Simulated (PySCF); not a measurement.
# CH12Si4: excited-state calculation

The run: excited-state calculation of CH12Si4. Method and program: TDDFT (CAM-B3LYP)/def2-SVPD, RKS (PySCF 2.14.0).

The geometry: force field.

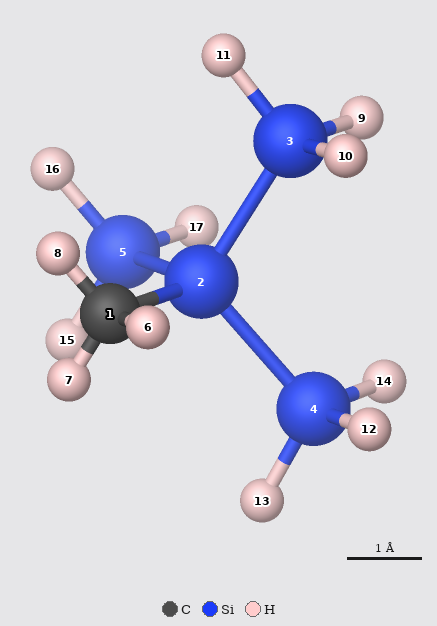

*The structure (ball-and-stick view, seen at a tilt; atoms are numbered from 1 in the order of the input).*

Bond lengths as drawn: C–H 1.10 Å, C–Si 1.90 Å, H–Si 1.50 Å and Si–Si 2.35 Å.

### Summary

```tsv
quantity	value
outcome	converged
total energy	−1202.883116 hartree
basis functions	212
HOMO	−8.97 eV
LUMO	0.63 eV
dipole moment	1.00 D
lowest excitation	6.50 eV
hardware	8 threads of Arm Neoverse V1, 24 GiB of memory available, shared host
wall time	14 min (CPU time 1.7 h)
peak memory	3.4 GiB
```

### The input (calc.py)
```python
from pyscf import gto, dft, tdscf

mol = gto.M(
    atom='''
C   -0.183763  -0.231839  -2.059831
Si  -0.016326  -0.020741  -0.183443
Si  -0.182390   2.235827   0.433738
Si  -1.695918  -1.196970   0.955009
Si   2.053870  -0.817887   0.577784
H   -1.158078   0.145096  -2.406454
H   -0.104457  -1.293681  -2.338612
H    0.608642   0.323716  -2.584206
H   -0.046713   2.369717   1.917496
H   -1.506738   2.800931   0.023177
H    0.896234   3.043896  -0.218482
H   -3.051808  -0.703374   0.555357
H   -1.618780  -2.660320   0.647680
H   -1.537319  -1.011201   2.430883
H    2.209201  -2.273323   0.262551
H    3.179080  -0.073434  -0.071437
H    2.155801  -0.637884   2.059362
''',
    max_memory=12400,
    verbose=4,
    basis='def2-svpd',
)

mf = dft.RKS(mol)
mf.xc = 'cam-b3lyp'
mf.conv_tol = 1e-09
mf.grids.level = 4
mf.kernel()

e_tot = mf.e_tot
print('Final energy', e_tot)

td = mf.TDDFT()
td.nstates = 20
td.kernel()
td.analyze()
roots = td.e * 27.211386
osc = td.oscillator_strength()
print('state   eV      nm      f')
for i, (w, f) in enumerate(zip(roots, osc), 1):
    print('%3d %9.4f %8.1f %9.5f' % (i, w, 1239.842 / w, f))
```

Launch command:
```bash
OMP_NUM_THREADS=8 python calc.py
```

### What the program printed
```
PySCF version 2.14.0

[INPUT] num. atoms = 17
[INPUT] num. electrons = 74
[INPUT] charge = 0
[INPUT] spin (= nelec alpha-beta = 2S) = 0
[INPUT] symmetry False subgroup None
[INPUT] Mole.unit = angstrom
[INPUT] Symbol           X                Y                Z      unit          X                Y                Z       unit  Magmom
[INPUT]  1 C     -0.183763000000  -0.231839000000  -2.059831000000 AA   -0.347261741828  -0.438112214993  -3.892516452889 Bohr   0.0
[INPUT]  2 Si    -0.016326000000  -0.020741000000  -0.183443000000 AA   -0.030851668710  -0.039194809550  -0.346657029469 Bohr   0.0
[INPUT]  3 Si    -0.182390000000   2.235827000000   0.433738000000 AA   -0.344667147859   4.225100691908   0.819646029817 Bohr   0.0
[INPUT]  4 Si    -1.695918000000  -1.196970000000   0.955009000000 AA   -3.204820549720  -2.261945479321   1.804705456495 Bohr   0.0
[INPUT]  5 Si     2.053870000000  -0.817887000000   0.577784000000 AA    3.881251795460  -1.545582430842   1.091853519156 Bohr   0.0
[INPUT]  6 H     -1.158078000000   0.145096000000  -2.406454000000 AA   -2.188450250884   0.274191701770  -4.547538991364 Bohr   0.0
[INPUT]  7 H     -0.104457000000  -1.293681000000  -2.338612000000 AA   -0.197395121794  -2.444702782553  -4.419336191621 Bohr   0.0
[INPUT]  8 H      0.608642000000   0.323716000000  -2.584206000000 AA    1.150166687908   0.611734582140  -4.883441589458 Bohr   0.0
[INPUT]  9 H     -0.046713000000   2.369717000000   1.917496000000 AA   -0.088274776457   4.478116122726   3.623542284949 Bohr   0.0
[INPUT] 10 H     -1.506738000000   2.800931000000   0.023177000000 AA   -2.847322161475   5.292992483804   0.043798182389 Bohr   0.0
[INPUT] 11 H      0.896234000000   3.043896000000  -0.218482000000 AA    1.693636803523   5.752129791659  -0.412871143147 Bohr   0.0
[INPUT] 12 H     -3.051808000000  -0.703374000000   0.555357000000 AA   -5.767081304757  -1.329184223140   1.049472631360 Bohr   0.0
[INPUT] 13 H     -1.618780000000  -2.660320000000   0.647680000000 AA   -3.059050855923  -5.027276203703   1.223937816358 Bohr   0.0
[INPUT] 14 H     -1.537319000000  -1.011201000000   2.430883000000 AA   -2.905111876090  -1.910892946886   4.593703110861 Bohr   0.0
[INPUT] 15 H      2.209201000000  -2.273323000000   0.262551000000 AA    4.174784844115  -4.295957862675   0.496149483731 Bohr   0.0
[INPUT] 16 H      3.179080000000  -0.073434000000  -0.071437000000 AA    6.007590528082  -0.138770148231  -0.134996365161 Bohr   0.0
[INPUT] 17 H      2.155801000000  -0.637884000000   2.059362000000 AA    4.073873469063  -1.205426059242   3.891630171337 Bohr   0.0

nuclear repulsion = 422.726970921693
number of shells = 96
number of NR pGTOs = 318
number of NR cGTOs = 212
basis = def2-svpd
ecp = {}

******** <class 'pyscf.dft.rks.RKS'> ********
method = RKS
initial guess = minao
damping factor = 0
level_shift factor = 0
DIIS = <class 'pyscf.scf.diis.CDIIS'>
diis_start_cycle = 1
diis_space = 8
diis_damp = 0
SCF conv_tol = 1e-09
SCF conv_tol_grad = None
SCF max_cycles = 50
direct_scf = True
direct_scf_tol = 1e-13
XC library pyscf.dft.libxc version 7.0.0
    S. Lehtola, C. Steigemann, M. J.T. Oliveira, and M. A.L. Marques.,  SoftwareX 7, 1–5 (2018)
XC functionals = cam-b3lyp
    T. Yanai, D. P. Tew, and N. C. Handy.,  Chem. Phys. Lett. 393, 51 (2004)
radial grids:
    Treutler-Ahlrichs [JCP 102, 346 (1995); DOI:10.1063/1.469408] (M4) radial grids

becke partition: Becke, JCP 88, 2547 (1988); DOI:10.1063/1.454033
pruning grids: <function nwchem_prune>
grids dens level: 4
symmetrized grids: False
atomic radii adjust function: <function treutler_atomic_radii_adjust>
small_rho_cutoff = 0
Set gradient conv threshold to 3.16228e-05
Initial guess from minao.
tot grids = 332776
init E= -1202.5075186415
  HOMO = -0.285691431781611  LUMO = -0.0233697595991655  gap/eV = 7.13814
cycle= 1 E= -1202.85976145049  delta_E= -0.352  |g|= 0.259  |ddm|=  4.6
  HOMO = -0.340758396505409  LUMO = 0.0178767715037589  gap/eV = 9.75896
cycle= 2 E= -1202.8725651266  delta_E= -0.0128  |g|= 0.191  |ddm|= 0.692
  HOMO = -0.328509704504973  LUMO = 0.0213602914280711  gap/eV = 9.52045
cycle= 3 E= -1202.88261928901  delta_E= -0.0101  |g|= 0.0378  |ddm|= 0.29
  HOMO = -0.32776342675276  LUMO = 0.0243099227521784  gap/eV = 9.58040
cycle= 4 E= -1202.88309144684  delta_E= -0.000472  |g|= 0.00794  |ddm|= 0.0894
  HOMO = -0.329938092925047  LUMO = 0.023104488834464  gap/eV = 9.60678
cycle= 5 E= -1202.88311518462  delta_E= -2.37e-05  |g|= 0.0017  |ddm|= 0.0258
  HOMO = -0.32959369261287  LUMO = 0.0233164894462621  gap/eV = 9.60318
cycle= 6 E= -1202.88311635274  delta_E= -1.17e-06  |g|= 0.000414  |ddm|= 0.005
  HOMO = -0.329639804450627  LUMO = 0.0233019988464771  gap/eV = 9.60404
cycle= 7 E= -1202.8831164406  delta_E= -8.79e-08  |g|= 6.12e-05  |ddm|= 0.00109
  HOMO = -0.329642890192982  LUMO = 0.0233020424089925  gap/eV = 9.60412
cycle= 8 E= -1202.88311644329  delta_E= -2.69e-09  |g|= 1.33e-05  |ddm|= 0.000246
  HOMO = -0.329645044146166  LUMO = 0.0233014317384503  gap/eV = 9.60416
cycle= 9 E= -1202.88311644343  delta_E= -1.36e-10  |g|= 3.92e-06  |ddm|= 6.86e-05
  HOMO = -0.32964413707979  LUMO = 0.0233016996955953  gap/eV = 9.60415
```

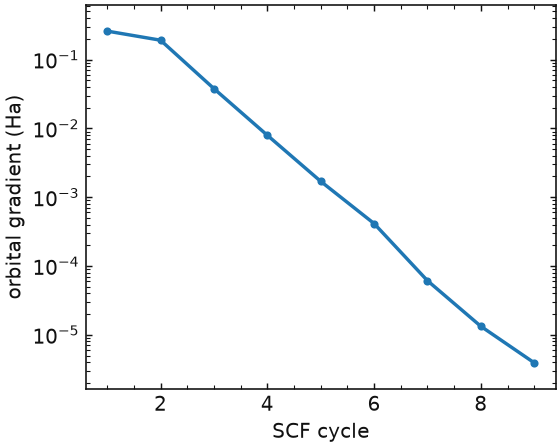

*Convergence of the self-consistent field: orbital gradient against the SCF cycle.*

The residual falls at every step.

```
Extra cycle  E= -1202.88311644343  delta_E= -5.91e-12  |g|= 2.14e-06  |ddm|= 1.77e-05
converged SCF energy = -1202.88311644343
Final energy -1202.8831164434341

******** <class 'pyscf.tdscf.rks.TDDFT'> for <class 'pyscf.dft.rks.RKS'> ********
nstates = 20 singlet
deg_eia_thresh = 1.000e-03
wfnsym = None
conv_tol = 1e-05
eigh lindep = 1e-12
eigh level_shift = 0
eigh max_cycle = 100

Excitation energies (eV)
[6.50103727 6.50104256 6.55591755 6.791615   7.01887986 7.01889163
 7.22733362 7.22735272 7.55810276 7.55810828 7.70297365 7.72686446
 7.78687097 7.78691064 7.81824397 7.87625565 7.87626631 8.2391494
 8.23920043 8.39563264]

** Singlet excitation energies and oscillator strengths **
      37 -> 38        0.65317
      37 -> 41        0.14124
      36 -> 38        0.65318
      36 -> 41        0.14126
      36 -> 39        0.38423
      36 -> 40        0.28648
      37 -> 39       -0.28649
      37 -> 40        0.38424
      36 -> 39        0.28794
      36 -> 40       -0.38618
      37 -> 39        0.38620
      37 -> 40        0.28794
      36 -> 40       -0.45024
      36 -> 44       -0.12260
      37 -> 39       -0.45019
      37 -> 43       -0.12261
      36 -> 39       -0.45021
      36 -> 43       -0.12261
      37 -> 40        0.45018
      37 -> 44        0.12261
      37 -> 38       -0.17528
      37 -> 41        0.54805
      37 -> 42       -0.36946
      36 -> 38        0.17527
      36 -> 41       -0.54806
      36 -> 42        0.36946
      36 -> 41       -0.10053
      36 -> 42       -0.16149
      36 -> 43       -0.24393
      37 -> 41        0.28118
      37 -> 42        0.45153
      37 -> 44        0.24392
      36 -> 41       -0.28113
      36 -> 42       -0.45153
      36 -> 44        0.24392
      37 -> 41       -0.10057
      37 -> 42       -0.16148
      37 -> 43        0.24396
      36 -> 43        0.11767
      36 -> 44        0.39604
      36 -> 45       -0.20854
      37 -> 43       -0.39621
      37 -> 44        0.11764
      37 -> 46       -0.20856
      35 -> 38       -0.35126
      35 -> 41       -0.10124
      36 -> 43        0.36885
      36 -> 44       -0.10952
      37 -> 43        0.10960
      37 -> 44        0.36894
      35 -> 39        0.10598
      36 -> 39        0.12422
      36 -> 43       -0.28830
      36 -> 44       -0.18123
      37 -> 40       -0.12426
      37 -> 41       -0.23792
      37 -> 42       -0.29839
      37 -> 43       -0.18118
      37 -> 44        0.28824
      35 -> 40        0.10602
      36 -> 40       -0.12418
      36 -> 41        0.23800
      36 -> 42        0.29837
      36 -> 43       -0.18124
      36 -> 44        0.28836
      37 -> 39       -0.12419
      37 -> 43        0.28814
      37 -> 44        0.18117
      35 -> 38       -0.58991
      36 -> 43       -0.21588
      37 -> 44       -0.21589
      35 -> 39       -0.37547
      35 -> 40       -0.49072
      37 -> 47       -0.17069
      35 -> 39       -0.49072
      35 -> 40        0.37545
      36 -> 47       -0.17160
      35 -> 40        0.20798
      36 -> 45       -0.13682
      36 -> 46        0.19124
      36 -> 47        0.30103
      37 -> 45        0.19547
      37 -> 46        0.13398
      37 -> 47       -0.39327
      35 -> 39       -0.20794
      36 -> 45        0.18740
      36 -> 46        0.13352
      36 -> 47        0.39731
      37 -> 45        0.13068
      37 -> 46       -0.19166
      37 -> 47        0.30352
      34 -> 38       -0.21596
      36 -> 44       -0.18215
      36 -> 45       -0.33243
      36 -> 46       -0.13807
      36 -> 49       -0.14525
      36 -> 50        0.11717
      37 -> 43        0.18214
      37 -> 45        0.13793
      37 -> 46       -0.33251
      37 -> 49       -0.11724
      37 -> 50       -0.14523

** Transition electric dipole moments (AU) **
state          X           Y           Z        Dip. S.      Osc.
  1         0.0495      0.4316     -0.0530      0.1916      0.0305
  2         0.4332     -0.0537     -0.0326      0.1916      0.0305
  3        -0.0000      0.0000     -0.0000      0.0000      0.0000
  4        -0.0138     -0.0175     -0.1555      0.0247      0.0041
  5        -1.0361      0.2015      0.0698      1.1191      0.1924
  6        -0.1918     -1.0318      0.1332      1.1191      0.1924
  7        -0.0185     -0.0884      0.0116      0.0083      0.0015
  8         0.0887     -0.0196     -0.0057      0.0083      0.0015
  9        -0.2710      1.6313     -0.1594      2.7599      0.5111
 10        -1.6325     -0.2542      0.1743      2.7600      0.5111
 11        -0.0000      0.0000     -0.0001      0.0000      0.0000
 12         0.0051      0.0065      0.0572      0.0033      0.0006
 13         0.0093      0.0578     -0.0074      0.0035      0.0007
 14        -0.0581      0.0099      0.0041      0.0035      0.0007
 15        -0.0856     -0.1079     -0.9587      0.9381      0.1797
 16         0.0337     -0.3417      0.0354      0.1191      0.0230
 17        -0.3421     -0.0301      0.0341      0.1191      0.0230
 18         0.0524     -0.1025      0.0068      0.0133      0.0027
 19         0.1021      0.0513     -0.0149      0.0133      0.0027
 20         0.0000      0.0000     -0.0000      0.0000      0.0000

** Transition velocity dipole moments (imaginary part, AU) **
state          X           Y           Z        Dip. S.      Osc.
  1         0.0121      0.1055     -0.0129      0.0114      0.0319
  2         0.1058     -0.0131     -0.0080      0.0114      0.0319
  3        -0.0000      0.0000     -0.0000      0.0000      0.0000
  4        -0.0036     -0.0045     -0.0401      0.0016      0.0044
  5        -0.2757      0.0536      0.0186      0.0793      0.2049
  6        -0.0510     -0.2746      0.0354      0.0793      0.2049
  7        -0.0049     -0.0233      0.0030      0.0006      0.0014
  8         0.0234     -0.0052     -0.0015      0.0006      0.0014
  9        -0.0771      0.4641     -0.0453      0.2234      0.5362
 10        -0.4644     -0.0723      0.0496      0.2234      0.5362
 11        -0.0000      0.0000     -0.0000      0.0000      0.0000
 12         0.0015      0.0019      0.0169      0.0003      0.0007
 13         0.0027      0.0165     -0.0021      0.0003      0.0007
 14        -0.0165      0.0028      0.0012      0.0003      0.0007
 15        -0.0256     -0.0323     -0.2869      0.0840      0.1949
 16         0.0100     -0.1013      0.0105      0.0105      0.0241
 17        -0.1014     -0.0089      0.0101      0.0105      0.0241
 18         0.0164     -0.0321      0.0021      0.0013      0.0029
 19         0.0320      0.0161     -0.0047      0.0013      0.0029
 20         0.0000      0.0000     -0.0000      0.0000      0.0000

** Transition magnetic dipole moments (imaginary part, AU) **
state          X           Y           Z
  1         0.3575     -0.0443     -0.0269
  2        -0.0409     -0.3562      0.0437
  3        -0.0466     -0.0588     -0.5227
  4         0.0000      0.0000     -0.0000
  5        -0.0088     -0.0474      0.0062
  6         0.0476     -0.0093     -0.0032
  7         0.0991     -0.0218     -0.0064
  8         0.0209      0.0987     -0.0130
  9        -0.3589     -0.0559      0.0383
 10         0.0596     -0.3586      0.0351
 11         0.0341      0.0430      0.3821
 12         0.0000      0.0000      0.0001
 13         0.0936     -0.0160     -0.0066
 14         0.0151      0.0932     -0.0117
 15        -0.0001     -0.0001      0.0000
 16         0.1533      0.0135     -0.0152
 17         0.0151     -0.1530      0.0158
 18         0.6258      0.3140     -0.0911
 19        -0.3210      0.6275     -0.0419
 20         0.0475      0.0598      0.5312
state   eV      nm      f
  1    6.5010    190.7   0.03051
  2    6.5010    190.7   0.03051
  3    6.5559    189.1   0.00000
  4    6.7916    182.6   0.00410
  5    7.0189    176.6   0.19243
  6    7.0189    176.6   0.19243
  7    7.2273    171.5   0.00147
  8    7.2274    171.5   0.00147
  9    7.5581    164.0   0.51105
 10    7.5581    164.0   0.51108
 11    7.7030    161.0   0.00000
 12    7.7269    160.5   0.00063
 13    7.7869    159.2   0.00067
 14    7.7869    159.2   0.00067
 15    7.8182    158.6   0.17969
 16    7.8763    157.4   0.02299
 17    7.8763    157.4   0.02298
 18    8.2391    150.5   0.00268
 19    8.2392    150.5   0.00268
 20    8.3956    147.7   0.00000
```

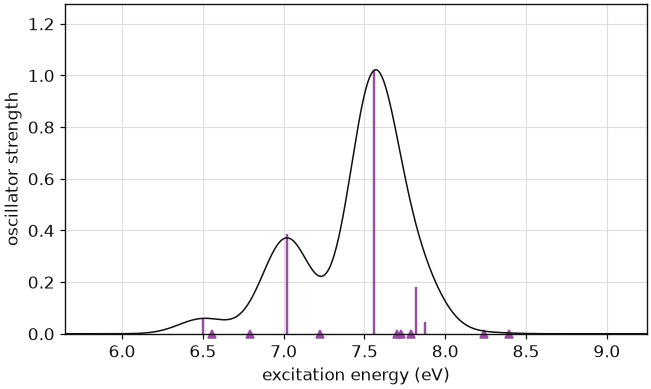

*Computed excitations as sticks (degenerate states added up, dark ones marked on the axis), with a Gaussian envelope of 0.35 eV full width at half maximum, scaled to the tallest.*

Of the 20 states the lowest lies at 6.50 eV (f = 0.031); the strongest line is at 7.56 eV, or 164 nm (f = 1.022, summed over 2 states that lie within 0.004 eV).

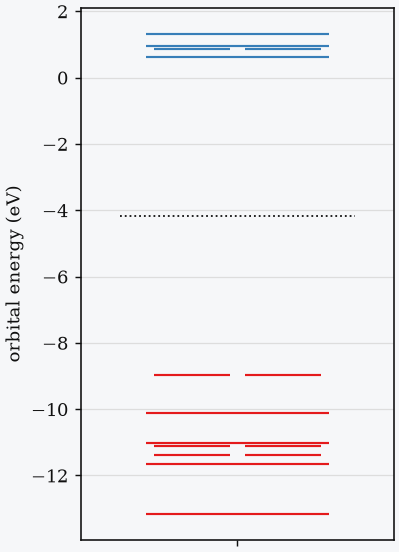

*Orbital energies near the frontier; the dotted line parts filled from empty levels, and levels within 0.02 eV of each other stand side by side.*

Highest filled −8.97 eV, lowest empty 0.63 eV, 9.60 eV apart.
